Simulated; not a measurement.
# MoWSe₄: electron bands

A slab with the composition MoWSe₄, 19.3 Å thick; a = 3.238 Å in the plane. These bands were calculated with the PBEsol functional and spin–orbit coupling (a plane-wave cutoff of 420 eV and 12 × 12 × 1 k-points). Zero is the top of the valence band.

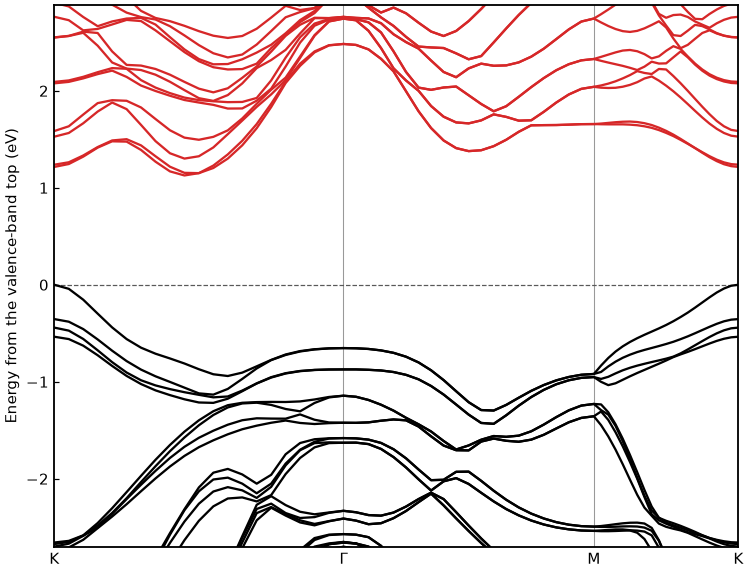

Along this path the valence-band top lies at K and the conduction-band bottom between K and Γ (about 45 % of the way from K). The gap between them is 1.13 eV and indirect; the smallest vertical gap is 1.22 eV, at K. Gaps from PBEsol tend to fall short of measured ones, often by a third or more.

Measured cost: 3.9 min on 4 threads of AMD EPYC 9R14 (Zen 4), shared host (SCF and bands, PBEsol, spin-orbit, MoWSe4, 6 atoms, k-mesh 12×12×1, cutoff 420 eV).
